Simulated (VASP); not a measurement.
# Ag3Sb (Dyscrasite): the relaxed cell at several levels, part 2 of 3

Which functional gives the lattice of Ag3Sb (Dyscrasite) as experiment finds it, and is a dearer one worth its cost? LASPH is on for some levels and off for others; the table marks which. The start is a cell from a database of measured crystal structures.

VASP 6.6.1, plane waves and PAW; the level of theory is named at each step.

Still holding for the runs below: The k-mesh is coarse for a metal.

So far. Step 2 (Relaxation with PBEsol): It ends with a largest force of 0.009 eV/Å and a pressure of 0.04 GPa. The volume lies -0.6 % from that of the database's start, which holds the thermal and zero-point expansion of its experiment. The conventional cell has a = 3.085, b = 4.769 and c = 5.113 Å.

## 3. Relaxation with LDA

This step: LDA; plane waves and PAW (Ag, Sb) (VASP 6.6.1).

LDA, the lowest rung, knows the local density alone.

INCAR reads:

```
SYSTEM = Ag3Sb
PREC = Accurate
ENCUT = 520
EDIFF = 1E-06
NELM = 100
ISMEAR = -1
SIGMA = 0.05
LREAL = .FALSE.
ALGO = Normal
GGA = CA
NBANDS = 25
LORBIT = 11
LWAVE = .FALSE.
LCHARG = .FALSE.
KPAR = 2
IBRION = 2
NSW = 60
ISIF = 3
EDIFFG = -0.01
```

POSCAR reads:

```
Ag3Sb
1.0
    3.0080000000      0.0000000000      0.0000000000
    0.0000000000      4.8280000000      0.0000000000
    0.0000000000      0.0000000000      5.2140000000
Ag Sb
3 1
Direct
    0.5000000000      0.0000000000      0.5000000000
    0.0000000000      0.5000000000      0.6480800000
    0.5000000000      0.5000000000      0.1601600000
    0.0000000000      0.0000000000      0.9751200000
```

KPOINTS reads:

```
Automatic mesh
0
Gamma
6 4 4
0 0 0
```

PAW data sets: Ag and Sb (PBE family, release 64).

Command:

```console
$ mpirun -np 2 vasp_std
```

The log of the run:

```text
[banner, memory and clock lines left out]
running    2 mpi-ranks, on    1 nodes
 distrk:  each k-point on    1 cores,    2 groups
 distr:  one band on    1 cores,    1 groups

 POSCAR found type information on POSCAR AgSb
 POSCAR found :  2 types and       4 ions
 [... a notice as in an earlier step ...]

 LDA part: xc-table for (Slater(with rela. corr.)+CA(PZ))
 , standard interpolation
 POSCAR, INCAR and KPOINTS ok, starting setup
 FFT: planning ... GRIDC
 FFT: planning ... GRID_SOFT
 FFT: planning ... GRID
 WAVECAR not read
 entering main loop
       N       E                     dE             d eps       ncg     rms          rms(c)
DAV:   1     0.225880057632E+03    0.22588E+03   -0.18288E+04  1800   0.142E+03
DAV:   2    -0.115990256762E+02   -0.23748E+03   -0.23047E+03  1937   0.309E+02
DAV:   3    -0.172464932871E+02   -0.56475E+01   -0.55847E+01  2106   0.512E+01
DAV:   4    -0.172824692450E+02   -0.35976E-01   -0.35939E-01  1939   0.398E+00
DAV:   5    -0.172828093303E+02   -0.34009E-03   -0.34006E-03  2151   0.434E-01    0.982E+00
DAV:   6    -0.159091156914E+02    0.13737E+01   -0.61111E+00  1925   0.226E+01    0.601E+00
DAV:   7    -0.158718537406E+02    0.37262E-01   -0.18029E-01  1874   0.325E+00    0.346E+00
DAV:   8    -0.158538281480E+02    0.18026E-01   -0.31059E-02  1915   0.782E-01    0.245E-01
DAV:   9    -0.158525323620E+02    0.12958E-02   -0.37034E-03  1852   0.453E-01    0.156E-01
DAV:  10    -0.158524430297E+02    0.89332E-04   -0.55712E-04  1985   0.168E-01    0.472E-02
DAV:  11    -0.158524390690E+02    0.39607E-05   -0.24688E-05  2015   0.615E-02    0.152E-02
DAV:  12    -0.158524384263E+02    0.64271E-06   -0.51461E-06  1814   0.157E-02
   1 F= -.15852438E+02 E0= -.15844904E+02  d E =-.158524E+02
 curvature:   0.00 expect dE= 0.000E+00 dE for cont linesearch  0.000E+00
 trial: gam= 0.00000 g(F)=  0.130E-01 g(S)=  0.101E+00 ort = 0.000E+00 (trialstep = 0.100E+01)
 search vector abs. value=  0.114E+00
 bond charge predicted
       N       E                     dE             d eps       ncg     rms          rms(c)
DAV:   1    -0.175254268019E+02   -0.16730E+01   -0.29471E+01  1813   0.464E+01    0.834E+00
DAV:   2    -0.159689232600E+02    0.15565E+01   -0.65687E+00  1846   0.241E+01    0.232E+00
DAV:   3    -0.159128712207E+02    0.56052E-01   -0.16004E-01  1845   0.309E+00    0.134E+00
DAV:   4    -0.158949368290E+02    0.17934E-01   -0.48012E-02  1910   0.114E+00    0.385E-01
DAV:   5    -0.158941014740E+02    0.83536E-03   -0.31105E-03  1865   0.562E-01    0.287E-01
DAV:   6    -0.158940110691E+02    0.90405E-04   -0.70179E-04  1988   0.244E-01    0.103E-01
DAV:   7    -0.158940236282E+02   -0.12559E-04   -0.91357E-05  1987   0.111E-01    0.262E-02
DAV:   8    -0.158940236763E+02   -0.48030E-07   -0.18575E-05  1906   0.324E-02    0.641E-03
DAV:   9    -0.158940236435E+02    0.32766E-07   -0.21975E-06  1570   0.117E-02
   2 F= -.15894024E+02 E0= -.15887066E+02  d E =-.415852E-01
[... from here on, the cycles between the ionic steps are left out ...]
   3 F= -.15898349E+02 E0= -.15891061E+02  d E =-.459103E-01
   4 F= -.15916877E+02 E0= -.15909695E+02  d E =-.185280E-01
   5 F= -.15923116E+02 E0= -.15915664E+02  d E =-.247669E-01
   6 F= -.15923242E+02 E0= -.15915801E+02  d E =-.248936E-01
   7 F= -.15923296E+02 E0= -.15915867E+02  d E =-.537953E-04
   8 F= -.15923721E+02 E0= -.15916290E+02  d E =-.479081E-03
   9 F= -.15923721E+02 E0= -.15916289E+02  d E =-.478680E-03
  10 F= -.15923812E+02 E0= -.15916420E+02  d E =-.914008E-04
  11 F= -.15923967E+02 E0= -.15916687E+02  d E =-.246264E-03
  12 F= -.15923976E+02 E0= -.15916745E+02  d E =-.254938E-03
  13 F= -.15924050E+02 E0= -.15916822E+02  d E =-.745149E-04
  14 F= -.15924072E+02 E0= -.15916845E+02  d E =-.960531E-04
  15 F= -.15924079E+02 E0= -.15916841E+02  d E =-.717303E-05
 trial-energy change:   -0.000007  1 .order   -0.000006   -0.000097    0.000085
 step:   0.7200(harm=  0.7200)  dis= 0.00122  next Energy=   -15.924098 (dE=-0.259E-04)
 bond charge predicted
       N       E                     dE             d eps       ncg     rms          rms(c)
DAV:   1    -0.159243824073E+02   -0.30256E-03   -0.13865E-02  1805   0.816E-01    0.115E-01
DAV:   2    -0.159241112201E+02    0.27119E-03   -0.11657E-03  1876   0.328E-01    0.380E-02
DAV:   3    -0.159241013949E+02    0.98253E-05   -0.29271E-05  1913   0.355E-02    0.239E-02
DAV:   4    -0.159240975012E+02    0.38937E-05   -0.84189E-06  1778   0.151E-02    0.548E-03
DAV:   5    -0.159240973501E+02    0.15102E-06   -0.63636E-07  1035   0.781E-03
  16 F= -.15924097E+02 E0= -.15916864E+02  d E =-.253503E-04
 curvature:  -0.88 expect dE=-0.349E-05 dE for cont linesearch -0.176E-06
 trial: gam=-0.04667 g(F)=  0.486E-06 g(S)=  0.349E-05 ort = 0.593E-05 (trialstep = 0.123E+01)
 search vector abs. value=  0.381E-05
 reached required accuracy - stopping structural energy minimisation
```

Run time: 84 s. Hardware: 2 MPI ranks of Intel Xeon 6975P-C (Granite Rapids), shared host; peak memory 0.38 GiB; 2.8 min of CPU time.

Parts of OUTCAR (step 3):

```text
The static configuration has the point symmetry C_2v.

 Found     36 irreducible k-points:

   NELECT =      38.0000    total number of electrons

 E-fermi :   9.1960

 k-point     1 :       0.0000    0.0000    0.0000
  band No.  band energies     occupation
    ...
     15       5.8756      2.00000
     16       5.9092      2.00000
     17       6.0938      2.00000
     18       6.4074      2.00000
     19       7.3054      2.00000
     20       9.6846      0.00011
     21      12.9599      0.00000
     22      13.5881      0.00000
     23      13.7640      0.00000
     24      15.8961      0.00000
    ...

 k-point     2 :       0.1667    0.0000    0.0000
  band No.  band energies     occupation
    ...
     15       5.4054      2.00000
     16       5.4240      2.00000
     17       6.8525      2.00000
     18       7.3150      2.00000
     19       7.5400      2.00000
     20      10.0119      0.00000
     21      10.3630      0.00000
     22      14.2745      0.00000
     23      14.3269      0.00000
     24      16.1793      0.00000
    ...

  Total       -0.0004524     -0.0130084      0.0109527      0.0000000      0.0000000      0.0000000
  in kB       -0.0099374     -0.2857349      0.2405819      0.0000000      0.0000000      0.0000000
  external PRESSURE =      -0.0183635 kB  Pullay stress =       0.0000000 kB

  energy-cutoff  :      520.00
  volume of cell :       72.94
      direct lattice vectors                 reciprocal lattice vectors
     3.068835510  0.000000000  0.000000000     0.325856501  0.000000000  0.000000000
     0.000000000  4.701847587  0.000000000     0.000000000  0.212682351  0.000000000
     0.000000000  0.000000000  5.055086961     0.000000000  0.000000000  0.197820534

 POSITION                                       TOTAL-FORCE (eV/Angst)
 -----------------------------------------------------------------------------------
      1.53442      0.00000      2.49301         0.000000      0.000000      0.000243
      0.00000      2.35092      3.24199         0.000000      0.000000     -0.002652
      1.53442      2.35092      0.82793         0.000000      0.000000      0.001413
      0.00000      0.00000      4.97967         0.000000      0.000000      0.000996
 -----------------------------------------------------------------------------------
    total drift:                                0.000000     -0.000000      0.000556

  FREE ENERGIE OF THE ION-ELECTRON SYSTEM (eV)
  ---------------------------------------------------
  free  energy   TOTEN  =       -15.9240973501 eV

  energy  without entropy=      -15.9096314751  energy(sigma->0) =      -15.91686441

 total charge
# of ion       s       p       d       tot
------------------------------------------
    1        0.399   0.330   9.169   9.899
    2        0.408   0.315   9.149   9.872
    3        0.411   0.321   9.163   9.895
    4        1.227   1.143   0.058   2.428
--------------------------------------------------
tot          2.446   2.109  27.539  32.094

[... 8 parts as in an earlier step ...]

[... 5 further parts left out ...]
```

The PAW data sets were made with PBE, though LDA sets exist; this is a small mismatch.

The steps of the relaxation:

```csv
step,energy less that of the first step (eV),largest force (eV/Å),pressure (GPa),volume (Å³)
1,0.0000,0.2878,-3.29,75.72
2,-0.0416,0.2790,2.36,71.53
3,-0.0459,0.2853,0.93,72.46
4,-0.0644,0.1384,0.60,72.57
5,-0.0707,0.0485,0.44,72.68
6,-0.0708,0.0279,0.44,72.67
7,-0.0709,0.0210,-0.44,73.28
8,-0.0713,0.0212,-0.04,72.98
9,-0.0713,0.0217,-0.02,72.97
10,-0.0714,0.0174,-0.01,72.97
11,-0.0715,0.0201,0.01,72.95
12,-0.0715,0.0239,0.02,72.94
13,-0.0716,0.0149,-0.04,72.98
14,-0.0716,0.0062,-0.09,73.01
15,-0.0716,0.0041,0.10,72.88
16,-0.0717,0.0027,0.00,72.94
```

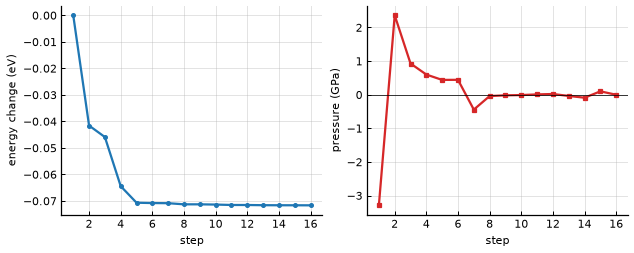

Energy and pressure along the relaxation.

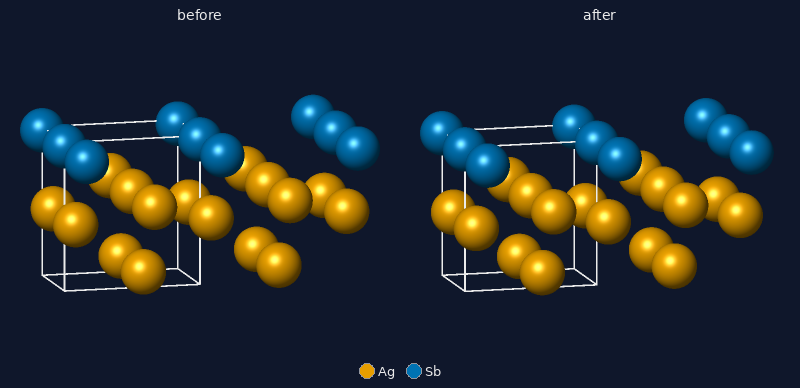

The structure before and after the relaxation, drawn at the same scale.

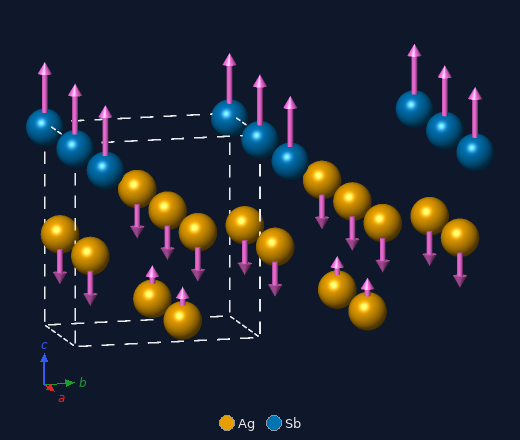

Displacements in the relaxation, exaggerated, measured against the changing cell; the longest in the cell stands for 0.05 Å. 2×2×1 cells are drawn. Some periodic images of atoms are drawn too.

```csv
"conventional cell, symmetrised",before,after,change
a (Å),3.008,3.069,+2.0 %
b (Å),4.828,4.702,-2.6 %
c (Å),5.214,5.055,-3.0 %
volume (Å³/atom),18.93,18.24,-3.7 %
```

The atoms that moved most (Å, as changes of fractional coordinates times the final cell):

```csv
atom,dx,dy,dz,length
Sb4,0.000,0.000,0.050,0.050
Ag1,0.000,0.000,-0.035,0.035
Ag2,0.000,0.000,-0.034,0.034
Ag3,0.000,0.000,0.018,0.018
```

Final coordinates:

```xyz
4
Lattice="3.0688 0.0000 0.0000 0.0000 4.7018 0.0000 0.0000 0.0000 5.0551" Properties=species:S:1:pos:R:3 pbc="T T T"
Ag    1.5344    0.0000    2.4930
Ag    0.0000    2.3509    3.2420
Ag    1.5344    2.3509    0.8279
Sb    0.0000    0.0000    4.9797
```

This step gave:

```yaml
free_energy_toten: -15.92 eV
energy_at_zero_smearing: -15.92 eV
fermi_energy: 9.196 eV
pressure: -0.001836 GPa
scf_cycles_over_all_ionic_steps: 96
```

It ends at 18.24 Å³/atom, -3.7 % from the start, with 0.00 GPa left. The conventional cell has a = 3.069, b = 4.702 and c = 5.055 Å.

## 4. Relaxation with PBE

This step: PBE; plane waves and PAW (Ag, Sb) (VASP 6.6.1).

PBE, the usual starting point, adds the gradient of the density.

Changes to INCAR since step 3:

```diff
@@ -9,3 +9,3 @@
 ALGO = Normal
-GGA = CA
+GGA = PE
 NBANDS = 25
```

POSCAR is that of step 3.

KPOINTS is that of step 3.

Command:

```console
$ mpirun -np 2 vasp_std
```

The log of the run:

```text
[banner, memory and clock lines left out]
running    2 mpi-ranks, on    1 nodes
[...]
LDA part: xc-table for (Slater+PW92), standard interpolation
 POSCAR, INCAR and KPOINTS ok, starting setup
[...]
entering main loop
       N       E                     dE             d eps       ncg     rms          rms(c)
DAV:   1     0.229118625026E+03    0.22912E+03   -0.18379E+04  1800   0.142E+03
DAV:   2    -0.725329939526E+01   -0.23637E+03   -0.22957E+03  1939   0.310E+02
DAV:   3    -0.127220696242E+02   -0.54688E+01   -0.54078E+01  2098   0.506E+01
DAV:   4    -0.127549943808E+02   -0.32925E-01   -0.32898E-01  1931   0.386E+00
[...]
DAV:  11    -0.119074016031E+02   -0.43337E-05   -0.10592E-05  2021   0.348E-02    0.102E-02
DAV:  12    -0.119074034358E+02   -0.18327E-05   -0.20708E-06  1366   0.137E-02    0.254E-03
DAV:  13    -0.119074035369E+02   -0.10106E-06   -0.31402E-07   967   0.488E-03
   1 F= -.11907404E+02 E0= -.11899992E+02  d E =-.119074E+02
[... from here on, the cycles between the ionic steps are left out ...]
   2 F= -.11986395E+02 E0= -.11979707E+02  d E =-.789916E-01
   3 F= -.12004362E+02 E0= -.11997760E+02  d E =-.969583E-01
   4 F= -.12009771E+02 E0= -.12002907E+02  d E =-.540894E-02
   5 F= -.12015353E+02 E0= -.12007897E+02  d E =-.109913E-01
   6 F= -.12015359E+02 E0= -.12007915E+02  d E =-.109970E-01
   7 F= -.12015434E+02 E0= -.12007985E+02  d E =-.747983E-04
   8 F= -.12015522E+02 E0= -.12008077E+02  d E =-.163594E-03
[...]
reached required accuracy - stopping structural energy minimisation
```

Run time: 55 s. Hardware: 2 MPI ranks; peak memory 0.43 GiB.

Parts of OUTCAR (step 4):

```text
  Total       -0.0127999      0.0236487      0.0097153      0.0000000      0.0000000      0.0000000
  in kB       -0.2545280      0.4702576      0.1931908      0.0000000      0.0000000      0.0000000
  external PRESSURE =       0.1363068 kB  Pullay stress =       0.0000000 kB

 POSITION                                       TOTAL-FORCE (eV/Angst)
 -----------------------------------------------------------------------------------
      1.56365      0.00000      2.59331         0.000000      0.000000     -0.001772
      0.00000      2.44306      3.39022         0.000000      0.000000     -0.007864
      1.56365      2.44306      0.87474         0.000000      0.000000      0.005087
      0.00000      0.00000      5.18161         0.000000      0.000000      0.004548
 -----------------------------------------------------------------------------------
    total drift:                                0.000000      0.000000      0.000383

  FREE ENERGIE OF THE ION-ELECTRON SYSTEM (eV)
  ---------------------------------------------------
  free  energy   TOTEN  =       -12.0155223799 eV

  energy  without entropy=      -12.0006318513  energy(sigma->0) =      -12.00807712

[... 2 parts as in an earlier step ...]

[... 2 further parts left out ...]
[key lines of the parts left out:]
E-fermi :   8.1511
```

The steps of the relaxation:

```csv
step,energy less that of the first step (eV),largest force (eV/Å),pressure (GPa),volume (Å³)
1,0.0000,0.3951,5.79,75.72
2,-0.0790,0.1344,-2.44,83.47
3,-0.0970,0.1769,-0.23,80.95
4,-0.1024,0.1296,-0.14,80.78
5,-0.1079,0.0100,0.21,80.33
6,-0.1080,0.0130,0.21,80.35
7,-0.1080,0.0055,-0.16,80.75
8,-0.1081,0.0079,0.01,80.57
```

```csv
"conventional cell, symmetrised",before,after,change
a (Å),3.008,3.127,+4.0 %
b (Å),4.828,4.886,+1.2 %
c (Å),5.214,5.273,+1.1 %
volume (Å³/atom),18.93,20.14,+6.4 %
```

The atoms that moved most (Å, as changes of fractional coordinates times the final cell):

```csv
atom,dx,dy,dz,length
Ag1,0.000,0.000,-0.043,0.043
Sb4,0.000,0.000,0.040,0.040
Ag3,0.000,0.000,0.030,0.030
Ag2,0.000,0.000,-0.027,0.027
```

The relaxed structure:

```xyz
4
Lattice="3.1273 0.0000 0.0000 0.0000 4.8861 0.0000 0.0000 0.0000 5.2729" Properties=species:S:1:pos:R:3 pbc="T T T"
Ag    1.5637    0.0000    2.5933
Ag    0.0000    2.4431    3.3902
Ag    1.5637    2.4431    0.8747
Sb    0.0000    0.0000    5.1816
```

It ends at 20.14 Å³/atom, +6.4 % from the start, with 0.01 GPa left. The conventional cell has a = 3.127, b = 4.886 and c = 5.273 Å.

(Part 2 of 3 ends here.)

[Lines on the potential files, build, host, timing and source positions are cut from VASP's logs without a mark.]

[Logs are printed without paths, hosts, clocks, repeated set-up lines and the standing remarks that a program may print on its own settings, such as how far it seeks lower states.]

[Hosts, paths, dates, database ids (printed as entryN), source tags and the programs' standing remarks are cut or masked in the printed files.]

[A measured line is paired with the nearest computed mode of its activity, which favours agreement.]

[In band tables of VASP the shares of atoms and orbitals are scaled to a sum of 1 inside the atoms' spheres.]
